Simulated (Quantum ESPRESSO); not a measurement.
# Which axis? Three views of WSi₂

WSi₂ in the tetragonal space group I4/mmm, a = 3.173 Å and c = 7.760 Å. The picture shows the structure after relaxing cell and atoms with PBEsol with D3(BJ) dispersion in Quantum ESPRESSO.

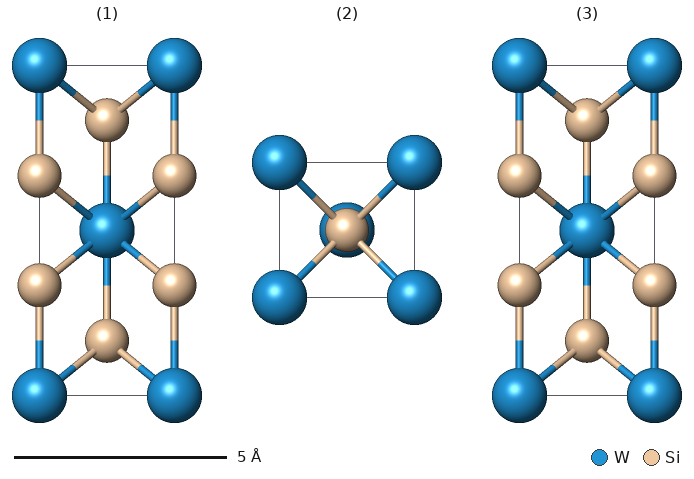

## Questions

1. Which panel looks down c?

## Answers

1. Panel (2). Down c the outline of a tetragonal cell is a square, 3.17 Å on a side. The other two show rectangles of 3.17 by 7.76 Å.

Atoms that lie behind one another merge in such a view: the 19 balls drawn show at 11 places down a, 11 places down b and 5 places down c.

Cost of the run (Quantum ESPRESSO's pw.x, cell relaxation, PBEsol+D3(BJ), Si2W, 3 atoms, k-mesh 12×12×12, cutoff 612.3 eV): 48 s of wall time on 8 MPI ranks of Intel Xeon 6975P-C (Granite Rapids), shared host.

[This study's Quantum ESPRESSO runs used version 7.5.]
